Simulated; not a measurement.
**ZrCu (Pm-3m): cell relaxations under several functionals in Python**

Aim: cell relaxations under several functionals, for ZrCu (Pm-3m), run from a script.

Program: an electronic-structure code through its Python package. The levels of theory stand in the script. These are calculated values, not measurements.

## 1. The system

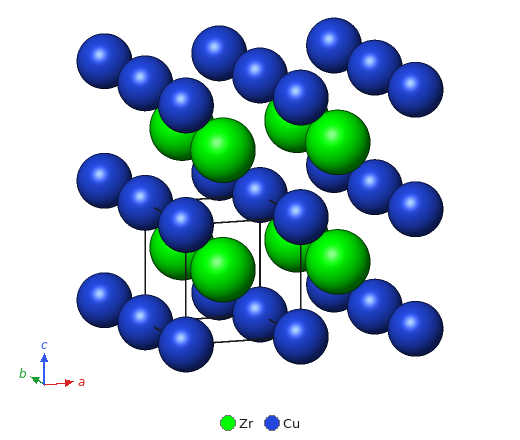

The starting structure, viewed slightly off an axis; zirconium green, copper blue. 2×2×2 cells are drawn. Atoms on cell faces are repeated.

The script reads zrcu.xyz:

```xyz
2
Lattice="3.25266425 0.0 0.0 0.0 3.25266425 0.0 0.0 0.0 3.25266425" Properties=species:S:1:pos:R:3 pbc="T T T"
Zr    1.62633213    1.62633213    1.62633213
Cu    0.00000000    0.00000000    0.00000000
```

## 2. The code

lattice_zrcu.py reads:

```python
"""How the lattice of ZrCu depends on the functional."""

from dataclasses import dataclass

import dft as az
import numpy as np


@dataclass(frozen=True)
class Options:
    smearing: str = "Marzari-Vanderbilt"
    sigma: float = 0.2
    beta: float = 0.2
    scf_tol: float = 1e-05
    extra_bands: int = 4
    force_tol: float = 0.001


cfg = Options()

def edges_and_angles(cell):
    cell = np.asarray(cell)
    a, b, c = np.linalg.norm(cell, axis=1)
    cosines = cell[1] @ cell[2] / (b * c), cell[0] @ cell[2] / (a * c), cell[0] @ cell[1] / (a * b)
    return (a, b, c, *np.degrees(np.arccos(cosines)))


def main() -> None:
    system = az.Crystal.from_extxyz("zrcu.xyz")

    setup = (
        system.calculation()
        .basis(12 * az.Ha, xc_grid=2)
        .kpoints(8)
        .occupations(cfg.smearing, width=cfg.sigma)
        .mixing("broyden", ndim=6, beta=cfg.beta)
        .scf(tolerance=cfg.scf_tol, extra_bands=cfg.extra_bands)
        .relax(cell=True, force_tolerance=cfg.force_tol, max_steps=40)
    )

    levels = [("pbesol", "none"), ("pbesol", "d3bj"), ("r2scan", "none")]
    print("level            a       b       c    alpha   beta  gamma  V/atom  steps")
    for name, dispersion in levels:
        seen = []
        run = setup.functional(name, dispersion=dispersion).session().plan()
        out = run.execute(on_event=lambda e: seen.append(e) if e["event"] == "relax_step" else None)
        cell = out.lattice.cell_ang
        label = name if dispersion == "none" else f"{name}+{dispersion}"
        print("{:13s} {:7.4f} {:7.4f} {:7.4f} {:6.2f} {:6.2f} {:6.2f}".format(label, *edges_and_angles(cell)), f"{abs(np.linalg.det(cell)) / len(out.lattice.sites):7.3f} {len(seen):5d}")


if __name__ == "__main__":
    main()
```

## 3. The calls as engine input

The engine receives this input (first run):

```yaml
crystal:
  lattice:
    - [3.25266425, 0.0, 0.0]
    - [0.0, 3.25266425, 0.0]
    - [0.0, 0.0, 3.25266425]
  atoms:
    - { symbol: Zr, position: [0.5000000015372014, 0.5000000015372014, 0.5000000015372014] }
    - { symbol: Cu, position: [0.0, 0.0, 0.0] }
basis:
  ecutwfc: 326.536634951856
  xc_grid: 2
kpoints:
  mp_grid:
    grid: [8, 8, 8]
hamiltonian:
  xc: pbesol
  dispersion: none
scf:
  n_extra_bands: 4
  convergence:
    dr2_threshold: 1.0e-05
  mixing:
    algorithm: broyden
    beta: 0.2
    ndim: 6
  occupations:
    method: cold
    width: 0.2
relax:
  f_tol: 0.001
  max_steps: 40
  cell: {}
```

## 4. Launch

The run is started by

```
$ python lattice_zrcu.py
```

The log of the run:

```text
level            a       b       c    alpha   beta  gamma  V/atom  steps
DeckWarning: basis.ecutwfc = 326.536634951856 eV is below the records' recommended 420 eV, and the density's cutoff is lower with it unless basis.ecutrho_ratio is high enough to keep the records' density cutoff: compare with a run at a higher cutoff
DeckWarning: scf.convergence.dr2_threshold = 1e-5 eV is looser than this run's default, which is 1e-7 eV or tighter. The error in the forces grows as the threshold's square root, so leave the key out unless less accurate forces are enough
DeckWarning: relax.cell: scf.convergence.dr2_threshold = 1e-5 eV is looser than the 2e-10 eV advised for a relaxation that steers and ends on the stress (1e-10 eV for each atom of the cell: 2). What an SCF threshold leaves in a stress goes as its square root, and in the free energy as the threshold itself, and one threshold admits the most on a small cell: of the crystals measured, under no hybrid functional and no lock of the moments, on runs that ended without the residual-converged pass, on stresses that held no estimate of that error, the worst erred by over 100 MPa in a component at 1e-7 eV an atom and by under 5 at 1e-10. Set scf.convergence.dr2_threshold to 2e-10 eV or tighter. The [...]
pbesol         3.2255  3.2255  3.2255  90.00  90.00  90.00  16.779    10
pbesol+d3bj    3.1806  3.1806  3.1806  90.00  90.00  90.00  16.088     9
DeckWarning: basis.ecutwfc = 326.536634951856 eV is below the records' recommended 500 eV, and the density's cutoff is lower with it unless basis.ecutrho_ratio is high enough to keep the records' density cutoff: compare with a run at a higher cutoff
r2scan         3.2537  3.2537  3.2537  90.00  90.00  90.00  17.223     4
```

(Warnings from the package without file and line, shortened.)

Run time: 8.5 s. Hardware: 1 thread of AMD EPYC 9R45 (Zen 5), shared host; peak memory 0.45 GiB.

## 5. What changed from run to run

The engine's inputs for the other runs:

Run 2, against run 1:

```diff
@@ -17 +17 @@
-  dispersion: none
+  dispersion: d3bj
```

Run 3, against run 1:

```diff
@@ -16 +16 @@
-  xc: pbesol
+  xc: r2scan
```

## 6. What each run gave

The 3 runs, in the order started:

| run | functional | dispersion | energy (eV/atom) | final volume (Å³/atom) | pressure (GPa) | SCF cycles in all | CPU time (s) |
| --- | --- | --- | --- | --- | --- | --- | --- |
| 1 | pbesol | none | -5358.7755 | 16.78 | -0.02 | 44 | 3 |
| 2 | pbesol | d3bj | -5359.3544 | 16.09 | -0.04 | 48 | 2.9 |
| 3 | r2scan | none | -5413.1868 | 17.22 | 0.03 | 17 | 1.8 |

Energies are free energies F = E - TS of the smeared occupations. Totals hang on method, basis and potentials, so only like runs compare.

## 7. How the relaxation of run 1 went

Relaxation path:

| step | E - E(step 1) (eV/cell) | largest force component (eV/Å) | pressure (GPa) | volume (Å³) |
| --- | --- | --- | --- | --- |
| 1 | 0.0000 | 0.0000 | -3.11 | 34.41 |
| 2 | -0.0347 | 0.0000 | 6.30 | 32.54 |
| 3 | -0.0239 | 0.0000 | -0.07 | 33.77 |
| 4 | -0.0243 | 0.0000 | 0.00 | 33.76 |
| 5 | -0.0080 | 0.0000 | -0.78 | 33.76 |
| 6 | -0.0128 | 0.0000 | -0.06 | 33.59 |
| 7 | -0.0132 | 0.0000 | 0.00 | 33.58 |
| 8 | -0.0082 | 0.0000 | -0.11 | 33.58 |
| 9 | -0.0089 | 0.0000 | -0.01 | 33.56 |
| 10 | -0.0074 | 0.0000 | -0.02 | 33.56 |

Step 1 is the start. Steps 5, 8, 10 each repeat the geometry before them on a plane-wave basis chosen anew, so the energy can jump there without any move. Step 2 was tried and not accepted. The walk judges its steps with a correction for the finite basis (Pulay term) that this column leaves out, so accepted steps can climb here and lower ones be refused. The cutoff lies under the recommended one, as the log warns, so the cell and pressures carry a basis error.

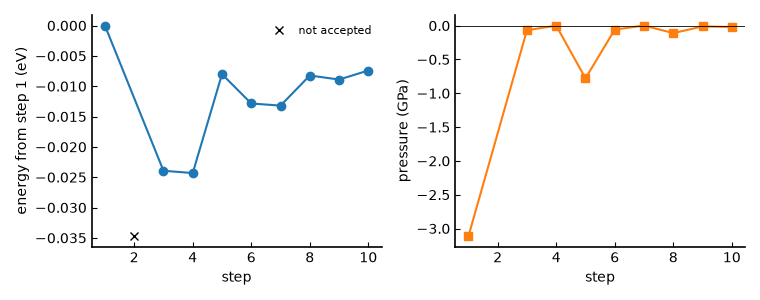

Energy and pressure along the relaxation.

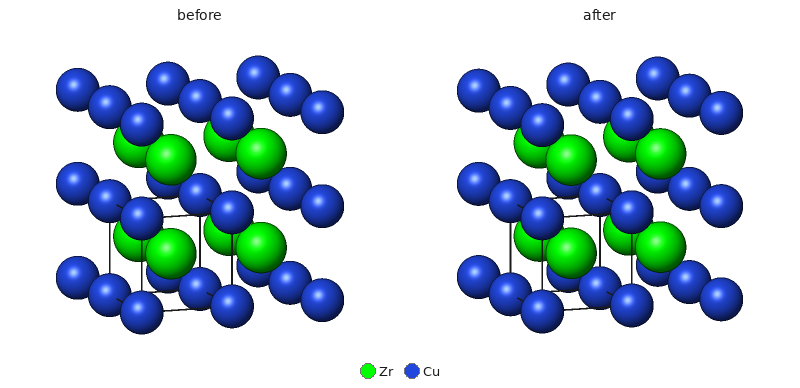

The structure before (left) and after (right) the relaxation, drawn at the same scale. The change is too small to see at this scale.

|  | before | after | change |
| --- | --- | --- | --- |
| a (Å) | 3.253 | 3.225 | -0.8 % |
| b (Å) | 3.253 | 3.225 | -0.8 % |
| c (Å) | 3.253 | 3.225 | -0.8 % |
| volume (Å³/atom) | 17.21 | 16.78 | -2.5 % |
| shortest distance (Å) | 2.817 | 2.793 | -0.8 % |
| space group (0.01 Å) | Pm-3m | Pm-3m | same |

Forces and stress were held to the start's 48 operations: a distortion of lower symmetry was not tested.

## 8. Path of the relaxation of run 3

Relaxation path:

| step | E - E(step 1) (eV/cell) | largest force component (eV/Å) | pressure (GPa) | volume (Å³) |
| --- | --- | --- | --- | --- |
| 1 | 0.0000 | 0.0000 | 0.15 | 34.41 |
| 2 | 0.0023 | 0.0000 | -0.29 | 34.51 |
| 3 | 0.0008 | 0.0000 | 0.00 | 34.45 |
| 4 | -0.0008 | 0.0000 | 0.03 | 34.45 |

Step 1 is the start. Step 4 repeats the geometry before it on a plane-wave basis chosen anew for that cell, so its energy need not be comparable with the rows above. Step 2 was tried and not accepted. The cutoff lies under the recommended one, as the log warns, so the cell and pressures carry a basis error.

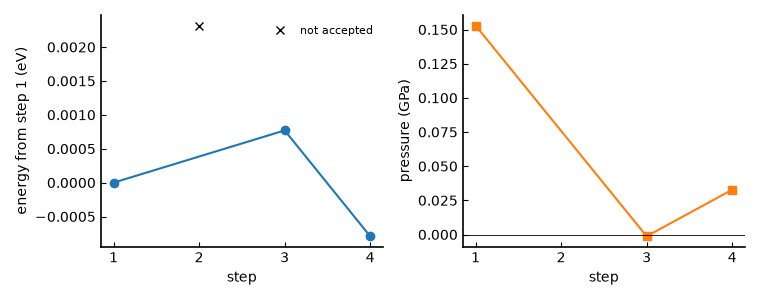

Energy and pressure along the relaxation.

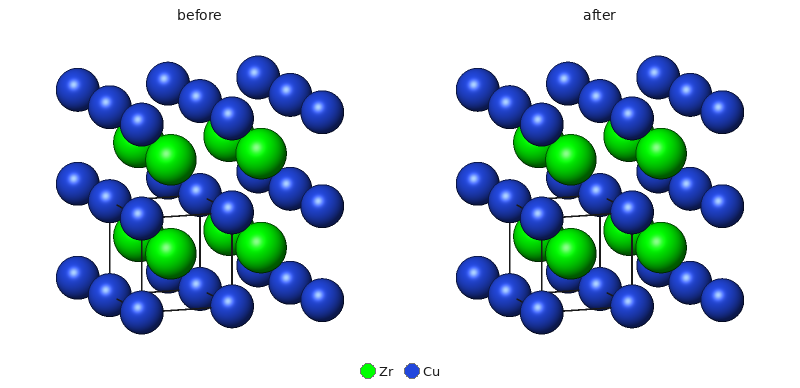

Before and after, at one scale. The change is too small to see at this scale.

|  | before | after | change |
| --- | --- | --- | --- |
| a (Å) | 3.253 | 3.254 | 0.0 % |
| b (Å) | 3.253 | 3.254 | 0.0 % |
| c (Å) | 3.253 | 3.254 | 0.0 % |
| volume (Å³/atom) | 17.21 | 17.22 | +0.1 % |
| shortest distance (Å) | 2.817 | 2.818 | 0.0 % |
| space group (0.01 Å) | Pm-3m | Pm-3m | same |

Forces and stress were held to the start's 48 operations: a distortion of lower symmetry was not tested.

## 9. What came out

| quantity | value |
| --- | --- |
| runs compared | 3 |
| ZrCu (run 1): relaxed volume, space group | 16.78 Å³/atom, Pm-3m |
| ZrCu (run 2): relaxed volume, space group | 16.09 Å³/atom, Pm-3m |
| ZrCu (run 3): relaxed volume, space group | 17.22 Å³/atom, Pm-3m |

What this shows: Runs 1, 2, 3: each has a cutoff under the recommended one, so what rests on them isn't a property of the system. From smallest to largest: PBEsol+D3BJ (16.09 Å³ an atom, -6.5 % against the start), PBEsol (16.78 Å³ an atom, -2.5 % against the start) and r2SCAN (17.22 Å³ an atom, +0.1 % against the start). The spread is 7.1 % in volume. Caveats:
- The cutoff lies under the one recommended for these potentials.
- Forces vanish by symmetry, so the ions can't move, and the end may be a saddle.
- For a metal this k-point mesh is coarse: on a finer one energies can move by several to tens of meV an atom and pressures by half a GPa or more, differences at one mesh by less.
- The structure comes from a database of computed cells and needn't be a stable or known phase.
